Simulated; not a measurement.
Geometry relaxation of CH3F3OSi (part 1 of 2)

CH3F3OSi, computed with RKS PBE0-D4/def2-TZVP.

The geometry is a transition state displaced along its imaginary mode. The reaction was set up to form Si1–H4 and to break Si1–O2 and C3–H4 (atoms counted from 1 in the order of the input); sticks are drawn by distance alone. Figures and captions count atoms from 1; the log counts them from 0 in places.

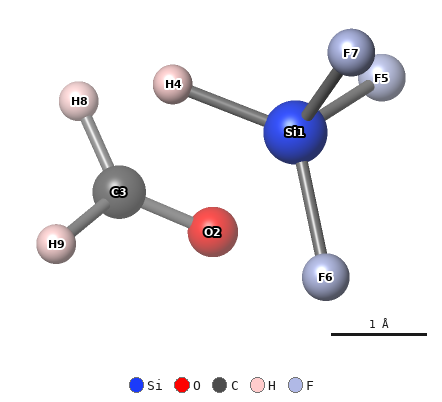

The starting structure (ball-and-stick view, seen at a tilt; atoms are numbered from 1 in the order of the input). Bond lengths as drawn: C–H 1.07 to 1.20 Å, C–O 1.09 Å, F–Si 1.58 to 1.66 Å and H–Si 1.39 Å.

### Results in brief

- outcome: converged
- total energy: −19156.7134 eV
- mean-field energy: −19156.5756 eV
- dispersion energy: −0.1378 eV
- SCF solution under orbital rotations: stable
- largest force (length of the vector) at the end: 0.002 eV/Å
- dipole moment: 2.89 D
- hardware: 8 threads of Intel Xeon, 31 GiB of memory available, shared host
- wall time: 2.1 min (CPU time 13 min)
- peak memory: 0.57 GiB

### The input
```yaml
crystal:
  periodic: [false, false, false]
  atoms:
    - {symbol: Si, position_ang: [-0.932020, 0.513905, -0.042420]}
    - {symbol: O, position_ang: [0.427033, -1.413674, -0.166791]}
    - {symbol: C, position_ang: [1.309949, -0.796420, 0.029286]}
    - {symbol: H, position_ang: [0.296661, 1.056809, 0.304095]}
    - {symbol: F, position_ang: [-1.526162, -0.523857, 1.113251]}
    - {symbol: F, position_ang: [-1.251261, -0.003353, -1.505527]}
    - {symbol: F, position_ang: [-1.834190, 1.796031, 0.202397]}
    - {symbol: H, position_ang: [1.741043, -0.459985, 0.953520]}
    - {symbol: H, position_ang: [1.768947, -0.169356, -0.887712]}
basis:
  gaussian: {orbitals: def2-TZVP}
hamiltonian: {xc: pbe0, dispersion: d4}
relax: {f_tol: 0.005, max_steps: 200}
```

Command:
```bash
dft run in.yaml --threads 8 --pin off --events-out ev --progress --plain --max-ram 19148MiB
```

### Output
```
Functional definition: PBE0
  name "PBE0"
  cite "Adamo & Barone, J. Chem. Phys. 110, 6158 (1999) doi:10.1063/1.478522"
  cite "Perdew, Burke & Ernzerhof, Phys. Rev. Lett. 77, 3865 (1996) doi:10.1103/PhysRevLett.77.3865"
  parent pbe
  parameter a = 0.25
  parameter kappa = 0.804
  parameter beta = 0.06672455060314922
  exchange = (1 - a)*pbe_x(kappa = kappa, mu = beta*pi^2/3) + a*exact_x
  correlation = pbe_c(beta = beta)
1199 factors; their error is unknown
mean field evaluation 1: about -19148.4935 eV, gradient 6.5e1 eV
mean field evaluation 2: about -19141.0765 eV, gradient 9.6e1 eV
mean field evaluation 4: about -19154.5361 eV, gradient 4.0e0 eV
mean field evaluation 8: about -19154.5574 eV, gradient 5.1e-2 eV
mean field evaluation 16: about -19154.6248 eV, gradient 5.8e-5 eV
mean field -19154.62484650 eV, -703.9194796379 hartree, gradient 5.8e-5 eV, S^2 0.000000; 0 other end points of the search recorded, 0 dependent functions left out
the calculation of the forces begins
reference -19154.62487335 eV, -703.9194806245 hartree; 29, 29 occupied and 181, 181 virtual orbitals, 1199 factors
relax step   1: F+E_penalty+E_count = -19154.77272108 eV  Δ(F+E_penalty+E_count) = +0.000e0 eV  max|allowed force component| = 1.004e1 eV/Å  Δτ_max = 0.0000 Å  (28 SCF iters, accepted)
these checks for a lower state are left out or cut short: starts, cluster_reference, orbital_swaps, neighbouring_geometries, increment
1199 factors; their error is unknown
mean field -19155.66995164 eV, -703.9578865432 hartree, gradient 6.2e-6 eV, S^2 0.000000; 0 other end points of the search recorded, 0 dependent functions left out
[... from here on the field's lines of each further geometry are left out, up to the last ...]
relax step   2: F+E_penalty+E_count = -19155.82026038 eV  Δ(F+E_penalty+E_count) = -1.048e0 eV  max|allowed force component| = 2.671e0 eV/Å  Δτ_max = 0.1949 Å  (40 SCF iters, accepted)
relax step   3: F+E_penalty+E_count = -19156.18346032 eV  Δ(F+E_penalty+E_count) = -3.632e-1 eV  max|allowed force component| = 1.868e0 eV/Å  Δτ_max = 0.1746 Å  (37 SCF iters, accepted)
relax step   4: F+E_penalty+E_count = -19156.30469821 eV  Δ(F+E_penalty+E_count) = -1.212e-1 eV  max|allowed force component| = 1.194e0 eV/Å  Δτ_max = 0.1882 Å  (33 SCF iters, accepted)
relax step   5: F+E_penalty+E_count = -19156.29594466 eV  Δ(F+E_penalty+E_count) = +8.754e-3 eV  max|allowed force component| = 1.952e0 eV/Å  Δτ_max = 0.1947 Å  (34 SCF iters, rejected (line search))
relax step   6: F+E_penalty+E_count = -19156.40135341 eV  Δ(F+E_penalty+E_count) = -9.666e-2 eV  max|allowed force component| = 6.917e-1 eV/Å  Δτ_max = 0.0958 Å  (34 SCF iters, accepted)
relax step   7: F+E_penalty+E_count = -19156.45648321 eV  Δ(F+E_penalty+E_count) = -5.513e-2 eV  max|allowed force component| = 4.142e-1 eV/Å  Δτ_max = 0.0997 Å  (33 SCF iters, accepted)
relax step   8: F+E_penalty+E_count = -19156.50380516 eV  Δ(F+E_penalty+E_count) = -4.732e-2 eV  max|allowed force component| = 2.654e-1 eV/Å  Δτ_max = 0.1462 Å  (34 SCF iters, accepted)
relax step   9: F+E_penalty+E_count = -19156.52767981 eV  Δ(F+E_penalty+E_count) = -2.387e-2 eV  max|allowed force component| = 1.176e-1 eV/Å  Δτ_max = 0.1769 Å  (33 SCF iters, accepted)
relax step  10: F+E_penalty+E_count = -19156.53534563 eV  Δ(F+E_penalty+E_count) = -7.666e-3 eV  max|allowed force component| = 1.863e-1 eV/Å  Δτ_max = 0.0933 Å  (33 SCF iters, accepted)
relax step  11: F+E_penalty+E_count = -19156.52518314 eV  Δ(F+E_penalty+E_count) = +1.016e-2 eV  max|allowed force component| = 1.472e0 eV/Å  Δτ_max = 0.1987 Å  (38 SCF iters, rejected (line search))
relax step  12: F+E_penalty+E_count = -19156.54453683 eV  Δ(F+E_penalty+E_count) = -9.191e-3 eV  max|allowed force component| = 2.193e-1 eV/Å  Δτ_max = 0.0991 Å  (32 SCF iters, accepted)
relax step  13: F+E_penalty+E_count = -19156.54551680 eV  Δ(F+E_penalty+E_count) = -9.800e-4 eV  max|allowed force component| = 7.567e-1 eV/Å  Δτ_max = 0.0976 Å  (33 SCF iters, accepted)
relax step  14: F+E_penalty+E_count = -19156.53080728 eV  Δ(F+E_penalty+E_count) = +1.471e-2 eV  max|allowed force component| = 1.519e0 eV/Å  Δτ_max = 0.1233 Å  (32 SCF iters, rejected (line search))
relax step  15: F+E_penalty+E_count = -19156.55624879 eV  Δ(F+E_penalty+E_count) = -1.073e-2 eV  max|allowed force component| = 3.717e-1 eV/Å  Δτ_max = 0.0616 Å  (34 SCF iters, accepted)
relax step  16: F+E_penalty+E_count = -19156.56447228 eV  Δ(F+E_penalty+E_count) = -8.223e-3 eV  max|allowed force component| = 1.742e-1 eV/Å  Δτ_max = 0.0750 Å  (33 SCF iters, accepted)
relax step  17: F+E_penalty+E_count = -19156.57138741 eV  Δ(F+E_penalty+E_count) = -6.915e-3 eV  max|allowed force component| = 5.635e-1 eV/Å  Δτ_max = 0.1082 Å  (32 SCF iters, accepted)
relax step  18: F+E_penalty+E_count = -19156.54308816 eV  Δ(F+E_penalty+E_count) = +2.830e-2 eV  max|allowed force component| = 1.991e0 eV/Å  Δτ_max = 0.1647 Å  (38 SCF iters, rejected (line search))
relax step  19: F+E_penalty+E_count = -19156.57689404 eV  Δ(F+E_penalty+E_count) = -5.507e-3 eV  max|allowed force component| = 3.637e-1 eV/Å  Δτ_max = 0.0555 Å  (33 SCF iters, accepted)
relax step  20: F+E_penalty+E_count = -19156.58587053 eV  Δ(F+E_penalty+E_count) = -8.976e-3 eV  max|allowed force component| = 1.689e-1 eV/Å  Δτ_max = 0.0843 Å  (32 SCF iters, accepted)
relax step  21: F+E_penalty+E_count = -19156.59761017 eV  Δ(F+E_penalty+E_count) = -1.174e-2 eV  max|allowed force component| = 3.265e-1 eV/Å  Δτ_max = 0.1265 Å  (39 SCF iters, accepted)
relax step  22: F+E_penalty+E_count = -19156.61209306 eV  Δ(F+E_penalty+E_count) = -1.448e-2 eV  max|allowed force component| = 3.864e-2 eV/Å  Δτ_max = 0.1898 Å  (37 SCF iters, accepted)
relax step  23: F+E_penalty+E_count = -19156.59312324 eV  Δ(F+E_penalty+E_count) = +1.897e-2 eV  max|allowed force component| = 1.966e0 eV/Å  Δτ_max = 0.1956 Å  (38 SCF iters, rejected (line search))
relax step  24: F+E_penalty+E_count = -19156.61797882 eV  Δ(F+E_penalty+E_count) = -5.886e-3 eV  max|allowed force component| = 7.850e-2 eV/Å  Δτ_max = 0.0978 Å  (32 SCF iters, accepted)
relax step  25: F+E_penalty+E_count = -19156.60791931 eV  Δ(F+E_penalty+E_count) = +1.006e-2 eV  max|allowed force component| = 6.323e-1 eV/Å  Δτ_max = 0.0978 Å  (31 SCF iters, rejected (line search))
relax step  26: F+E_penalty+E_count = -19156.62058839 eV  Δ(F+E_penalty+E_count) = -2.610e-3 eV  max|allowed force component| = 6.428e-2 eV/Å  Δτ_max = 0.0489 Å  (33 SCF iters, accepted)
relax step  27: F+E_penalty+E_count = -19156.62266782 eV  Δ(F+E_penalty+E_count) = -2.079e-3 eV  max|allowed force component| = 1.508e-1 eV/Å  Δτ_max = 0.0499 Å  (33 SCF iters, accepted)
relax step  28: F+E_penalty+E_count = -19156.62429209 eV  Δ(F+E_penalty+E_count) = -1.624e-3 eV  max|allowed force component| = 4.326e-1 eV/Å  Δτ_max = 0.0731 Å  (33 SCF iters, accepted)
relax step  29: F+E_penalty+E_count = -19156.63182233 eV  Δ(F+E_penalty+E_count) = -7.530e-3 eV  max|allowed force component| = 1.837e-1 eV/Å  Δτ_max = 0.1125 Å  (32 SCF iters, accepted)
relax step  30: F+E_penalty+E_count = -19156.63288829 eV  Δ(F+E_penalty+E_count) = -1.066e-3 eV  max|allowed force component| = 1.697e-1 eV/Å  Δτ_max = 0.0227 Å  (33 SCF iters, accepted)
relax step  31: F+E_penalty+E_count = -19156.61339054 eV  Δ(F+E_penalty+E_count) = +1.950e-2 eV  max|allowed force component| = 1.587e0 eV/Å  Δτ_max = 0.1994 Å  (38 SCF iters, rejected (line search))
relax step  32: F+E_penalty+E_count = -19156.63424609 eV  Δ(F+E_penalty+E_count) = -1.358e-3 eV  max|allowed force component| = 1.800e-1 eV/Å  Δτ_max = 0.0261 Å  (33 SCF iters, accepted)
relax step  33: F+E_penalty+E_count = -19156.63771362 eV  Δ(F+E_penalty+E_count) = -3.468e-3 eV  max|allowed force component| = 4.826e-1 eV/Å  Δτ_max = 0.0981 Å  (32 SCF iters, accepted)
relax step  34: F+E_penalty+E_count = -19156.64849566 eV  Δ(F+E_penalty+E_count) = -1.078e-2 eV  max|allowed force component| = 2.373e-1 eV/Å  Δτ_max = 0.1500 Å  (32 SCF iters, accepted)
relax step  35: F+E_penalty+E_count = -19156.65317949 eV  Δ(F+E_penalty+E_count) = -4.684e-3 eV  max|allowed force component| = 7.579e-2 eV/Å  Δτ_max = 0.0567 Å  (33 SCF iters, accepted)
relax step  36: F+E_penalty+E_count = -19156.65694269 eV  Δ(F+E_penalty+E_count) = -3.763e-3 eV  max|allowed force component| = 5.680e-1 eV/Å  Δτ_max = 0.1939 Å  (38 SCF iters, accepted)
relax step  37: F+E_penalty+E_count = -19156.17493971 eV  Δ(F+E_penalty+E_count) = +4.820e-1 eV  max|allowed force component| = 4.938e0 eV/Å  Δτ_max = 0.1945 Å  (39 SCF iters, rejected (line search))
relax step  38: F+E_penalty+E_count = -19156.66917411 eV  Δ(F+E_penalty+E_count) = -1.223e-2 eV  max|allowed force component| = 3.820e-1 eV/Å  Δτ_max = 0.0972 Å  (33 SCF iters, accepted)
relax step  39: F+E_penalty+E_count = -19156.67669811 eV  Δ(F+E_penalty+E_count) = -7.524e-3 eV  max|allowed force component| = 2.622e-1 eV/Å  Δτ_max = 0.0980 Å  (33 SCF iters, accepted)
relax step  40: F+E_penalty+E_count = -19156.66209117 eV  Δ(F+E_penalty+E_count) = +1.461e-2 eV  max|allowed force component| = 9.089e-1 eV/Å  Δτ_max = 0.1471 Å  (33 SCF iters, rejected (line search))
relax step  41: F+E_penalty+E_count = -19156.68248710 eV  Δ(F+E_penalty+E_count) = -5.789e-3 eV  max|allowed force component| = 3.749e-1 eV/Å  Δτ_max = 0.0715 Å  (34 SCF iters, accepted)
relax step  42: F+E_penalty+E_count = -19156.69074241 eV  Δ(F+E_penalty+E_count) = -8.255e-3 eV  max|allowed force component| = 2.095e-1 eV/Å  Δτ_max = 0.0750 Å  (34 SCF iters, accepted)
relax step  43: F+E_penalty+E_count = -19156.69716082 eV  Δ(F+E_penalty+E_count) = -6.418e-3 eV  max|allowed force component| = 1.479e-1 eV/Å  Δτ_max = 0.1093 Å  (33 SCF iters, accepted)
relax step  44: F+E_penalty+E_count = -19156.70660683 eV  Δ(F+E_penalty+E_count) = -9.446e-3 eV  max|allowed force component| = 1.940e-1 eV/Å  Δτ_max = 0.0987 Å  (33 SCF iters, accepted)
relax step  45: F+E_penalty+E_count = -19156.70858087 eV  Δ(F+E_penalty+E_count) = -1.974e-3 eV  max|allowed force component| = 2.973e-1 eV/Å  Δτ_max = 0.0666 Å  (33 SCF iters, accepted)
relax step  46: F+E_penalty+E_count = -19156.70951193 eV  Δ(F+E_penalty+E_count) = -9.311e-4 eV  max|allowed force component| = 2.145e-1 eV/Å  Δτ_max = 0.0600 Å  (33 SCF iters, accepted)
relax step  47: F+E_penalty+E_count = -19156.70969074 eV  Δ(F+E_penalty+E_count) = -1.788e-4 eV  max|allowed force component| = 2.115e-1 eV/Å  Δτ_max = 0.0025 Å  (35 SCF iters, accepted)
relax step  48: F+E_penalty+E_count = -19156.71252047 eV  Δ(F+E_penalty+E_count) = -2.830e-3 eV  max|allowed force component| = 4.472e-2 eV/Å  Δτ_max = 0.0558 Å  (34 SCF iters, accepted)
relax step  49: F+E_penalty+E_count = -19156.71286842 eV  Δ(F+E_penalty+E_count) = -3.479e-4 eV  max|allowed force component| = 3.956e-2 eV/Å  Δτ_max = 0.0276 Å  (35 SCF iters, accepted)
relax step  50: F+E_penalty+E_count = -19156.71307605 eV  Δ(F+E_penalty+E_count) = -2.076e-4 eV  max|allowed force component| = 1.284e-2 eV/Å  Δτ_max = 0.0168 Å  (34 SCF iters, accepted)
relax step  51: F+E_penalty+E_count = -19156.71306317 eV  Δ(F+E_penalty+E_count) = +1.288e-5 eV  max|allowed force component| = 6.374e-2 eV/Å  Δτ_max = 0.0324 Å  (34 SCF iters, rejected (line search))
relax step  52: F+E_penalty+E_count = -19156.71308118 eV  Δ(F+E_penalty+E_count) = -5.135e-6 eV  max|allowed force component| = 4.259e-2 eV/Å  Δτ_max = 0.0158 Å  (34 SCF iters, accepted)
relax step  53: F+E_penalty+E_count = -19156.71316367 eV  Δ(F+E_penalty+E_count) = -8.249e-5 eV  max|allowed force component| = 5.202e-2 eV/Å  Δτ_max = 0.0203 Å  (34 SCF iters, accepted)
relax step  54: F+E_penalty+E_count = -19156.71318205 eV  Δ(F+E_penalty+E_count) = -1.838e-5 eV  max|allowed force component| = 4.060e-2 eV/Å  Δτ_max = 0.0030 Å  (35 SCF iters, accepted)
relax step  55: F+E_penalty+E_count = -19156.71273822 eV  Δ(F+E_penalty+E_count) = +4.438e-4 eV  max|allowed force component| = 1.407e-1 eV/Å  Δτ_max = 0.0289 Å  (34 SCF iters, rejected (line search))
relax step  56: F+E_penalty+E_count = -19156.71325549 eV  Δ(F+E_penalty+E_count) = -7.344e-5 eV  max|allowed force component| = 1.068e-2 eV/Å  Δτ_max = 0.0112 Å  (34 SCF iters, accepted)
relax step  57: F+E_penalty+E_count = -19156.71326953 eV  Δ(F+E_penalty+E_count) = -1.404e-5 eV  max|allowed force component| = 7.626e-3 eV/Å  Δτ_max = 0.0035 Å  (35 SCF iters, accepted)
relax step  58: F+E_penalty+E_count = -19156.71329034 eV  Δ(F+E_penalty+E_count) = -2.081e-5 eV  max|allowed force component| = 2.386e-3 eV/Å  Δτ_max = 0.0068 Å  (34 SCF iters, accepted)
relax step  59: F+E_penalty+E_count = -19156.71315415 eV  Δ(F+E_penalty+E_count) = +1.362e-4 eV  max|allowed force component| = 5.947e-2 eV/Å  Δτ_max = 0.0269 Å  (34 SCF iters, rejected (line search))
relax step  60: F+E_penalty+E_count = -19156.71320942 eV  Δ(F+E_penalty+E_count) = +8.092e-5 eV  max|allowed force component| = 4.482e-2 eV/Å  Δτ_max = 0.0129 Å  (34 SCF iters, rejected (line search))
relax step  61: F+E_penalty+E_count = -19156.71330337 eV  Δ(F+E_penalty+E_count) = -1.303e-5 eV  max|allowed force component| = 3.918e-3 eV/Å  Δτ_max = 0.0064 Å  (34 SCF iters, accepted)
relax step  62: F+E_penalty+E_count = -19156.71331909 eV  Δ(F+E_penalty+E_count) = -1.572e-5 eV  max|allowed force component| = 9.168e-3 eV/Å  Δτ_max = 0.0176 Å  (34 SCF iters, accepted)
relax step  63: F+E_penalty+E_count = -19156.71332092 eV  Δ(F+E_penalty+E_count) = -1.835e-6 eV  max|allowed force component| = 2.109e-2 eV/Å  Δτ_max = 0.0081 Å  (34 SCF iters, accepted)
relax step  64: F+E_penalty+E_count = -19156.71332434 eV  Δ(F+E_penalty+E_count) = -3.416e-6 eV  max|allowed force component| = 1.360e-2 eV/Å  Δτ_max = 0.0025 Å  (36 SCF iters, accepted)
relax step  65: F+E_penalty+E_count = -19156.71332564 eV  Δ(F+E_penalty+E_count) = -1.296e-6 eV  max|allowed force component| = 1.042e-2 eV/Å  Δτ_max = 0.0004 Å  (36 SCF iters, accepted)
the calculation of the forces begins
reference -19156.57560761 eV, -703.9911687865 hartree; 29, 29 occupied and 181, 181 virtual orbitals, 1199 factors
relax step  66: F+E_penalty+E_count = -19156.71332886 eV  Δ(F+E_penalty+E_count) = -3.226e-6 eV  max|allowed force component| = 1.705e-3 eV/Å  Δτ_max = 0.0017 Å  (35 SCF iters, accepted)
```

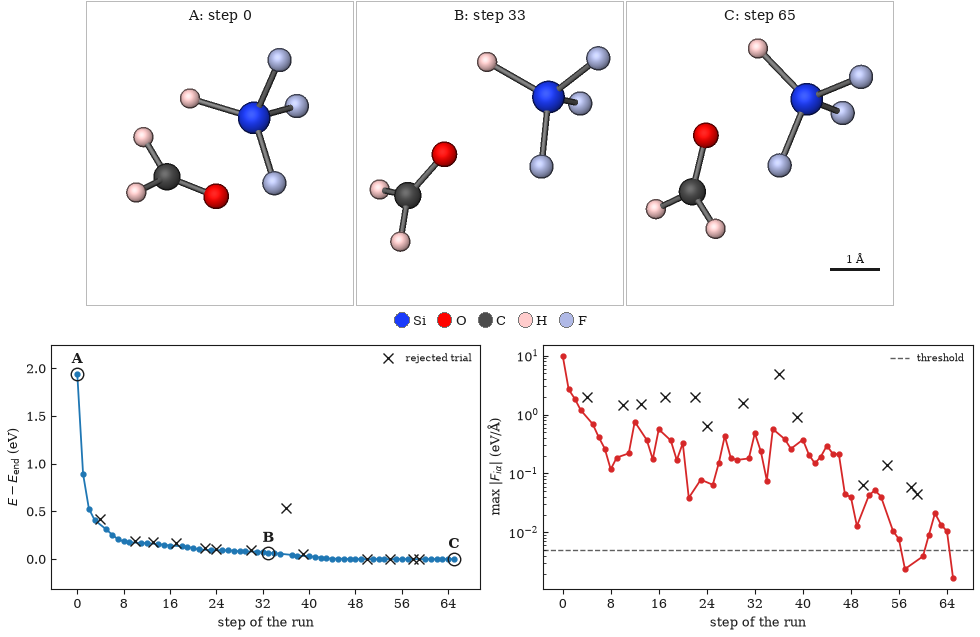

Frames of the relaxation (ball-and-stick view, seen at a tilt) above the curves, on which the letters mark them (the first geometry is step 0 here and step 1 in the log).

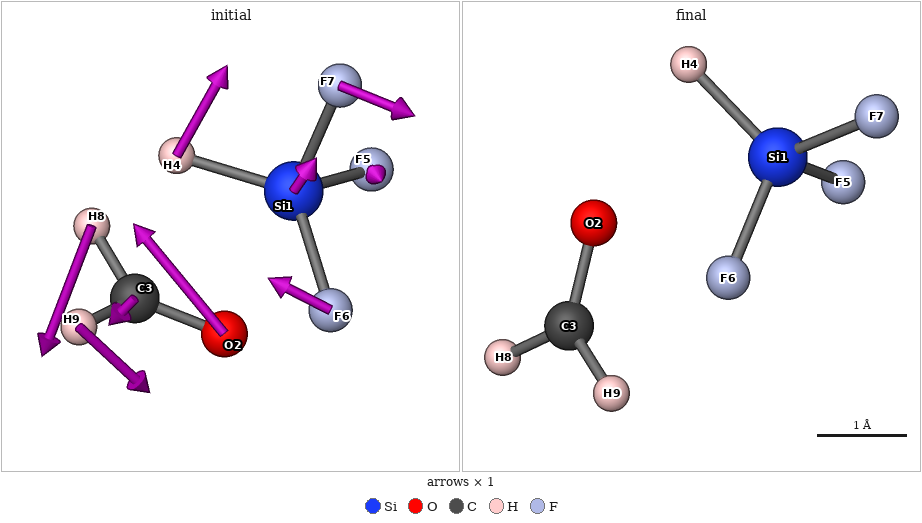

Before (left) and after (right) the relaxation, at one scale (ball-and-stick view, seen at a tilt). The pink arrows give the displacements, at true length. H8 moves most after the best rigid fit: 1.65 Å. Largest moves by element: H 1.65 Å, O 1.63 Å, F 0.99 Å, Si 0.52 Å, C 0.48 Å. Among the contacts that change: O2–C3 1.095 → 1.199 Å, C3–H9 1.202 → 1.105 Å, Si1–F5 1.663 → 1.575 Å, Si1–H4 1.387 → 1.457 Å. Among the angles that change: H4–Si1–F7 98.6° → 108.4°, O2–C3–H8 130.9° → 121.3°, H4–Si1–F6 122.5° → 113.3°. Over 65 geometry steps the energy falls by 1.941 eV. Largest force component: 10 eV/Å at the start, 0.0017 eV/Å at the end. The line search rejected the trial steps at points 4, 10, 13, 17, 22, 24, 30, 36 and more (counted from 0) and went back. (Atoms are counted from 1 in the order of the input.)

```
1199 factors; their error is unknown
mean field -19156.57557808 eV, -703.9911677011 hartree, gradient 5.0e-6 eV, S^2 0.000000; 1 other end points of the search recorded, 0 dependent functions left out
the calculation of the forces begins
reference -19156.57560761 eV, -703.9911687865 hartree; 29, 29 occupied and 181, 181 virtual orbitals, 1199 factors
Total energy: -19156.71335840 eV, -703.9962310345 hartree
Atom 0 at    -1.331293     0.811224     0.039594 Å, force    -0.000361    -0.001705    -0.000090 eV/Å
Atom 1 at     1.238597    -0.184509     0.713978 Å, force    -0.000034     0.000074    -0.000322 eV/Å
Atom 2 at     1.738655    -0.996391    -0.012910 Å, force     0.000211    -0.000415     0.000383 eV/Å
Atom 3 at    -0.544898     1.829938     0.721929 Å, force     0.000668     0.000624     0.000554 eV/Å
Atom 4 at    -1.627197    -0.459766     0.921364 Å, force     0.000270     0.000615    -0.000380 eV/Å
Atom 5 at    -0.698478     0.346272    -1.331868 Å, force    -0.000169     0.000255    -0.000014 eV/Å
Atom 6 at    -2.739555     1.428838    -0.327448 Å, force    -0.000258     0.000151    -0.000138 eV/Å
Atom 7 at     2.705546    -1.472414     0.235121 Å, force    -0.000330     0.000308    -0.000125 eV/Å
Atom 8 at     1.258623    -1.303092    -0.959661 Å, force     0.000003     0.000092     0.000133 eV/Å
Dipole moment:     0.547307    -0.217700    -0.118951 e Å
```
